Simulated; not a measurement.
# AlCl− (doublet): PBE, r2SCAN, PBE0, B3LYP, wB97M-V, B2PLYP, RPA-PBE over vertical spin and charge gaps, aug-cc-pVTZ

Aim: run AlCl− (doublet) with these functionals over vertical spin and charge gaps, and hold them against the top wave-function level at the same points.

Method: aug-cc-pVTZ, all electrons in the functionals, frozen cores in the correlation of double hybrids and RPA; program: unnamed code, Gaussian basis.

Plan: PBE, r2SCAN, PBE0, B3LYP, wB97M-V, B2PLYP, RPA-PBE, at charge -1, doublet; charge -1, quartet; charge 0, singlet; charge 0, triplet.

12 further runs of the same task are left out: 8 for a known fault of the program, 4 set aside as unsound or not needed.

## 1. The geometry

The geometry is a PBE0/def2-TZVPD stationary point (not a proven minimum).

2 atoms, charge -1, spin multiplicity 2.

Atoms are counted from 1 here; the program's logs count them from 0.

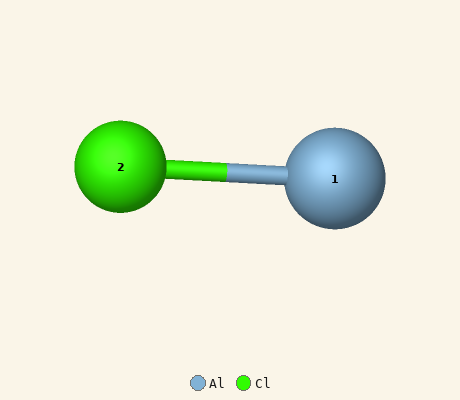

The structure; aluminium light blue, chlorine green; atoms are numbered from 1 in the order of the file.

No dispersion term is added; wB97M-V holds VV10 nonlocal correlation. B3LYP takes the VWN-RPA correlation.

The geometry shown and the zero of energy belong to the point charge -1, doublet. The yardstick, UCCSDT(Q), and other wave-function levels (R restricted, U unrestricted, valence and pair active spaces) come from earlier runs.

## 2. PBE, charge -1, doublet

in.yaml reads:

```yaml
crystal:
  periodic: [false, false, false]
  atoms:
    - {symbol: Al, position_ang: [0.000000, 0.000000, 0.000000]}
    - {symbol: Cl, position_ang: [0.000000, 0.000000, 2.303900]}
basis:
  gaussian: {orbitals: aug-cc-pVTZ}
total_charge: -1
magnetization: {spin_polarized: true, initial_magnetization: 1}
hamiltonian: {xc: {name: PBE}}
output: {orbitals: {seedname: orbitals}}
```

The run is started by

```sh
$ dft run in.yaml --threads 2 --pin off --events-out ev --progress --plain --max-ram 24576MiB --backend cuda --devices 0, --max-vram 18GiB
```

The log of the run, shortened:

```text
Functional definition: PBE
  name "PBE"
  cite "Perdew, Burke & Ernzerhof, Phys. Rev. Lett. 77, 3865 (1996) doi:10.1103/PhysRevLett.77.3865"
  parent pbe
[...]
696 factors; their error is unknown
[...]
mean field -19113.25591987 eV, -702.3991996250 hartree, gradient 1.6e-5 eV, S^2 0.754628; 9 other end points of the search recorded, 0 dependent functions left out
reference -19113.25596324 eV, -702.3992012188 hartree; 16, 15 occupied and 84, 85 virtual orbitals, 696 factors
Total energy: -19113.25596324 eV, -702.3992012188 hartree
```

Run time: 21 s. Hardware: 1 × H100 (card shared with other runs) with 2 threads of AMD EPYC 7R13, shared host; peak host memory 0.76 GiB.

From the report: ⟨S²⟩ of the determinant 0.755 (pure doublet: 0.75).

## 3. PBE, charge -1, quartet

Edit in.yaml of step 2 so:

```diff
@@ -8,3 +8,3 @@
 total_charge: -1
-magnetization: {spin_polarized: true, initial_magnetization: 1}
+magnetization: {spin_polarized: true, initial_magnetization: 3}
 hamiltonian: {xc: {name: PBE}}
```

The command is unchanged.

The log of the run, shortened:

```text
Functional definition: PBE
  name "PBE"
  cite "Perdew, Burke & Ernzerhof, Phys. Rev. Lett. 77, 3865 (1996) doi:10.1103/PhysRevLett.77.3865"
  parent pbe
[...]
696 factors; their error is unknown
[...]
mean field -19110.93166358 eV, -702.3137847820 hartree, gradient 3.8e-6 eV, S^2 3.751043; 5 other end points of the search recorded, 0 dependent functions left out
reference -19110.93170925 eV, -702.3137864603 hartree; 17, 14 occupied and 83, 86 virtual orbitals, 696 factors
Total energy: -19110.93170925 eV, -702.3137864603 hartree
```

It took 15 s on 1 × H100 (card shared with other runs) with 2 threads of AMD EPYC 7R13, shared host; peak host memory 0.77 GiB.

From the report: ⟨S²⟩ of the determinant 3.751 (pure quartet: 3.75).

From charge -1, doublet: +2.324 eV.

## 4. PBE, charge 0, singlet

Edit in.yaml of step 3 so:

```diff
@@ -7,4 +7,2 @@
   gaussian: {orbitals: aug-cc-pVTZ}
-total_charge: -1
-magnetization: {spin_polarized: true, initial_magnetization: 3}
 hamiltonian: {xc: {name: PBE}}
```

The run is started by

```sh
$ dft run in.yaml --threads 1 --pin off --events-out ev --progress --plain --max-ram 4096MiB --backend cpu
```

The log of the run, shortened:

```text
Functional definition: PBE
  name "PBE"
  cite "Perdew, Burke & Ernzerhof, Phys. Rev. Lett. 77, 3865 (1996) doi:10.1103/PhysRevLett.77.3865"
  parent pbe
[...]
696 factors; their error is unknown
[...]
mean field -19112.85514316 eV, -702.3844713527 hartree, gradient 3.6e-5 eV, S^2 0.000000; 0 other end points of the search recorded, 0 dependent functions left out
reference -19112.85518002 eV, -702.3844727072 hartree; 15, 15 occupied and 85, 85 virtual orbitals, 696 factors
Total energy: -19112.85518002 eV, -702.3844727072 hartree
```

It took 1.1 s on 1 thread of AMD EPYC 7R13, shared host.

From charge -1, doublet: +0.401 eV.

## 5. PBE, charge 0, triplet

Edit in.yaml of step 4 so:

```diff
@@ -7,2 +7,3 @@
   gaussian: {orbitals: aug-cc-pVTZ}
+magnetization: {spin_polarized: true, initial_magnetization: 2}
 hamiltonian: {xc: {name: PBE}}
```

The run is started by

```sh
$ dft run in.yaml --threads 2 --pin off --events-out ev --progress --plain --max-ram 24576MiB --backend cuda --devices 0, --max-vram 18GiB
```

The log of the run, shortened:

```text
Functional definition: PBE
  name "PBE"
  cite "Perdew, Burke & Ernzerhof, Phys. Rev. Lett. 77, 3865 (1996) doi:10.1103/PhysRevLett.77.3865"
  parent pbe
[...]
696 factors; their error is unknown
[...]
mean field -19109.93485943 eV, -702.2771529051 hartree, gradient 2.0e-5 eV, S^2 2.001978; 8 other end points of the search recorded, 0 dependent functions left out
reference -19109.93491544 eV, -702.2771549634 hartree; 16, 14 occupied and 84, 86 virtual orbitals, 696 factors
Total energy: -19109.93491544 eV, -702.2771549634 hartree
```

Wall time 9.5 s (1 × H100 (card shared with other runs) with 2 threads of AMD EPYC 7R13, shared host); peak host memory 0.77 GiB.

From the report: ⟨S²⟩ of the determinant 2.002 (pure triplet: 2.00).

From charge -1, doublet: +3.321 eV.

## 6. r2SCAN, charge -1, doublet

in.yaml reads:

```yaml
crystal:
  periodic: [false, false, false]
  atoms:
    - {symbol: Al, position_ang: [0.000000, 0.000000, 0.000000]}
    - {symbol: Cl, position_ang: [0.000000, 0.000000, 2.303900]}
basis:
  gaussian: {orbitals: aug-cc-pVTZ}
total_charge: -1
magnetization: {spin_polarized: true, initial_magnetization: 1}
hamiltonian: {xc: {name: r2SCAN}}
output: {forces: true}
```

The command is unchanged.

The log of the run, shortened:

```text
Functional definition: r2SCAN
  name "r2SCAN"
  cite "Furness, Kaplan, Ning, Perdew & Sun, J. Phys. Chem. Lett. 11, 8208 (2020) doi:10.1021/acs.jpclett.0c02405"
  cite "Furness, Kaplan, Ning, Perdew & Sun, J. Phys. Chem. Lett. 11, 9248 (2020) doi:10.1021/acs.jpclett.0c03077"
  parent r2scan
[...]
696 factors; their error is unknown
[...]
mean field -19120.39914963 eV, -702.6617084770 hartree, gradient 1.7e-5 eV, S^2 0.761189; 8 other end points of the search recorded, 0 dependent functions left out
[...]
reference -19120.39924161 eV, -702.6617118571 hartree; 16, 15 occupied and 84, 85 virtual orbitals, 696 factors
Total energy: -19120.39924161 eV, -702.6617118571 hartree
Atom 0 at     0.000000     0.000000     0.000000 Å, force     0.000000    -0.000000     0.172616 eV/Å
Atom 1 at     0.000000     0.000000     2.303900 Å, force    -0.000000     0.000000    -0.172616 eV/Å
Dipole moment:    -0.000000     0.000000     0.809662 e Å
```

Run time: 13 s. Hardware: 1 × H100 (card shared with other runs) with 2 threads of AMD EPYC 7R13, shared host; peak host memory 0.79 GiB.

From the report: ⟨S²⟩ of the determinant 0.761 (pure doublet: 0.75).

## 7. r2SCAN, charge -1, quartet

Edit in.yaml of step 6 so:

```diff
@@ -8,3 +8,3 @@
 total_charge: -1
-magnetization: {spin_polarized: true, initial_magnetization: 1}
+magnetization: {spin_polarized: true, initial_magnetization: 3}
 hamiltonian: {xc: {name: r2SCAN}}
```

The command is unchanged.

The log of the run, shortened:

```text
Functional definition: r2SCAN
  name "r2SCAN"
  cite "Furness, Kaplan, Ning, Perdew & Sun, J. Phys. Chem. Lett. 11, 8208 (2020) doi:10.1021/acs.jpclett.0c02405"
  cite "Furness, Kaplan, Ning, Perdew & Sun, J. Phys. Chem. Lett. 11, 9248 (2020) doi:10.1021/acs.jpclett.0c03077"
  parent r2scan
[...]
696 factors; their error is unknown
[...]
mean field -19118.36443480 eV, -702.5869340862 hartree, gradient 5.5e-5 eV, S^2 3.752136; 2 other end points of the search recorded, 0 dependent functions left out
[...]
reference -19118.36452856 eV, -702.5869375318 hartree; 17, 14 occupied and 83, 86 virtual orbitals, 696 factors
Total energy: -19118.36452856 eV, -702.5869375318 hartree
Atom 0 at     0.000000     0.000000     0.000000 Å, force    -0.000000    -0.000000     0.724990 eV/Å
Atom 1 at     0.000000     0.000000     2.303900 Å, force     0.000000     0.000000    -0.724990 eV/Å
Dipole moment:    -0.000000     0.000000     0.770177 e Å
```

Run time: 16 s. Hardware: 1 × H100 (card shared with other runs) with 2 threads of AMD EPYC 7R13, shared host; peak host memory 0.8 GiB.

From the report: ⟨S²⟩ of the determinant 3.752 (pure quartet: 3.75).

From charge -1, doublet: +2.035 eV.

## 8. r2SCAN, charge 0, singlet

Edit in.yaml of step 7 so:

```diff
@@ -7,4 +7,2 @@
   gaussian: {orbitals: aug-cc-pVTZ}
-total_charge: -1
-magnetization: {spin_polarized: true, initial_magnetization: 3}
 hamiltonian: {xc: {name: r2SCAN}}
```

The run is started by

```sh
$ dft run in.yaml --threads 1 --pin off --events-out ev --progress --plain --max-ram 4096MiB --backend cpu
```

The log of the run, shortened:

```text
Functional definition: r2SCAN
  name "r2SCAN"
  cite "Furness, Kaplan, Ning, Perdew & Sun, J. Phys. Chem. Lett. 11, 8208 (2020) doi:10.1021/acs.jpclett.0c02405"
  cite "Furness, Kaplan, Ning, Perdew & Sun, J. Phys. Chem. Lett. 11, 9248 (2020) doi:10.1021/acs.jpclett.0c03077"
  parent r2scan
[...]
696 factors; their error is unknown
[...]
mean field -19119.95043505 eV, -702.6452185200 hartree, gradient 3.8e-5 eV, S^2 0.000000; 0 other end points of the search recorded, 0 dependent functions left out
[...]
reference -19119.95044741 eV, -702.6452189743 hartree; 15, 15 occupied and 85, 85 virtual orbitals, 696 factors
Total energy: -19119.95044741 eV, -702.6452189743 hartree
Atom 0 at     0.000000     0.000000     0.000000 Å, force    -0.000000     0.000000     1.355090 eV/Å
Atom 1 at     0.000000     0.000000     2.303900 Å, force    -0.000000    -0.000000    -1.355090 eV/Å
Dipole moment:    -0.000000     0.000000    -0.516004 e Å
```

Wall time 2.3 s (1 thread of AMD EPYC 7R13, shared host).

From charge -1, doublet: +0.449 eV.

## 9. r2SCAN, charge 0, triplet

Edit in.yaml of step 8 so:

```diff
@@ -7,3 +7,3 @@
   gaussian: {orbitals: aug-cc-pVTZ}
+magnetization: {spin_polarized: true, initial_magnetization: 2}
 hamiltonian: {xc: {name: r2SCAN}}
-output: {forces: true}
```

The run is started by

```sh
$ dft run in.yaml --threads 2 --pin off --events-out ev --progress --plain --max-ram 24576MiB --backend cuda --devices 0, --max-vram 18GiB
```

The log of the run, shortened:

```text
Functional definition: r2SCAN
  name "r2SCAN"
  cite "Furness, Kaplan, Ning, Perdew & Sun, J. Phys. Chem. Lett. 11, 8208 (2020) doi:10.1021/acs.jpclett.0c02405"
  cite "Furness, Kaplan, Ning, Perdew & Sun, J. Phys. Chem. Lett. 11, 9248 (2020) doi:10.1021/acs.jpclett.0c03077"
  parent r2scan
[...]
696 factors; their error is unknown
[...]
mean field -19117.26271489 eV, -702.5464466261 hartree, gradient 8.0e-5 eV, S^2 2.003272; 1 other end points of the search recorded, 0 dependent functions left out
reference -19117.26273603 eV, -702.5464474029 hartree; 16, 14 occupied and 84, 86 virtual orbitals, 696 factors
Total energy: -19117.26273603 eV, -702.5464474029 hartree
```

Run time: 11 s. Hardware: 1 × H100 (card shared with other runs) with 2 threads of AMD EPYC 7R13, shared host; peak host memory 0.78 GiB.

From the report: ⟨S²⟩ of the determinant 2.003 (pure triplet: 2.00).

From charge -1, doublet: +3.137 eV.

## 10. PBE0, charge -1, doublet

in.yaml reads:

```yaml
crystal:
  periodic: [false, false, false]
  atoms:
    - {symbol: Al, position_ang: [0.000000, 0.000000, 0.000000]}
    - {symbol: Cl, position_ang: [0.000000, 0.000000, 2.303900]}
basis:
  gaussian: {orbitals: aug-cc-pVTZ}
total_charge: -1
magnetization: {spin_polarized: true, initial_magnetization: 1}
hamiltonian: {xc: {name: PBE0}}
output: {forces: true, orbitals: {seedname: orbitals}}
```

The command is unchanged.

The log of the run, shortened:

```text
Functional definition: PBE0
  name "PBE0"
  cite "Adamo & Barone, J. Chem. Phys. 110, 6158 (1999) doi:10.1063/1.478522"
  cite "Perdew, Burke & Ernzerhof, Phys. Rev. Lett. 77, 3865 (1996) doi:10.1103/PhysRevLett.77.3865"
  parent pbe
[...]
731 factors; their error is unknown
[...]
mean field -19114.83108688 eV, -702.4570859449 hartree, gradient 3.5e-5 eV, S^2 0.757145; 8 other end points of the search recorded, 0 dependent functions left out
[...]
reference -19114.83112205 eV, -702.4570872374 hartree; 16, 15 occupied and 84, 85 virtual orbitals, 731 factors
Total energy: -19114.83112205 eV, -702.4570872374 hartree
Atom 0 at     0.000000     0.000000     0.000000 Å, force     0.000000    -0.000000     0.130040 eV/Å
Atom 1 at     0.000000     0.000000     2.303900 Å, force    -0.000000     0.000000    -0.130040 eV/Å
Dipole moment:    -0.000000     0.000000     0.772049 e Å
```

Wall time 17 s (1 × H100 (card shared with other runs) with 2 threads of AMD EPYC 7R13, shared host); peak host memory 0.79 GiB.

From the report: ⟨S²⟩ of the determinant 0.757 (pure doublet: 0.75).

## 11. PBE0, charge -1, quartet

Edit in.yaml of step 10 so:

```diff
@@ -8,3 +8,3 @@
 total_charge: -1
-magnetization: {spin_polarized: true, initial_magnetization: 1}
+magnetization: {spin_polarized: true, initial_magnetization: 3}
 hamiltonian: {xc: {name: PBE0}}
```

Same command.

The log of the run, shortened:

```text
Functional definition: PBE0
  name "PBE0"
  cite "Adamo & Barone, J. Chem. Phys. 110, 6158 (1999) doi:10.1063/1.478522"
  cite "Perdew, Burke & Ernzerhof, Phys. Rev. Lett. 77, 3865 (1996) doi:10.1103/PhysRevLett.77.3865"
  parent pbe
[...]
731 factors; their error is unknown
[...]
mean field -19112.58210723 eV, -702.3744374673 hartree, gradient 8.3e-5 eV, S^2 3.751140; 3 other end points of the search recorded, 0 dependent functions left out
[...]
reference -19112.58214604 eV, -702.3744388937 hartree; 17, 14 occupied and 83, 86 virtual orbitals, 731 factors
Total energy: -19112.58214604 eV, -702.3744388937 hartree
Atom 0 at     0.000000     0.000000     0.000000 Å, force     0.000000    -0.000000     0.750129 eV/Å
Atom 1 at     0.000000     0.000000     2.303900 Å, force    -0.000000     0.000000    -0.750129 eV/Å
Dipole moment:    -0.000000     0.000000     0.774313 e Å
```

Run time: 19 s. Hardware: 1 × H100 (card shared with other runs) with 2 threads of AMD EPYC 7R13, shared host; peak host memory 0.79 GiB.

From the report: ⟨S²⟩ of the determinant 3.751 (pure quartet: 3.75).

From charge -1, doublet: +2.249 eV.

## 12. PBE0, charge 0, singlet

Edit in.yaml of step 11 so:

```diff
@@ -7,4 +7,2 @@
   gaussian: {orbitals: aug-cc-pVTZ}
-total_charge: -1
-magnetization: {spin_polarized: true, initial_magnetization: 3}
 hamiltonian: {xc: {name: PBE0}}
```

The run is started by

```sh
$ dft run in.yaml --threads 1 --pin off --events-out ev --progress --plain --max-ram 4096MiB --backend cpu
```

The log of the run, shortened:

```text
Functional definition: PBE0
  name "PBE0"
  cite "Adamo & Barone, J. Chem. Phys. 110, 6158 (1999) doi:10.1063/1.478522"
  cite "Perdew, Burke & Ernzerhof, Phys. Rev. Lett. 77, 3865 (1996) doi:10.1103/PhysRevLett.77.3865"
  parent pbe
[...]
731 factors; their error is unknown
[...]
mean field -19114.42937269 eV, -702.4423232209 hartree, gradient 6.3e-5 eV, S^2 0.000000; 0 other end points of the search recorded, 0 dependent functions left out
[...]
reference -19114.42940061 eV, -702.4423242470 hartree; 15, 15 occupied and 85, 85 virtual orbitals, 731 factors
Total energy: -19114.42940061 eV, -702.4423242470 hartree
Atom 0 at     0.000000     0.000000     0.000000 Å, force    -0.000000    -0.000000     1.336843 eV/Å
Atom 1 at     0.000000     0.000000     2.303900 Å, force    -0.000000    -0.000000    -1.336843 eV/Å
Dipole moment:    -0.000000     0.000000    -0.558008 e Å
```

Wall time 1.7 s (1 thread of AMD EPYC 7R13, shared host).

From charge -1, doublet: +0.402 eV.

[end of part 1 of 3]
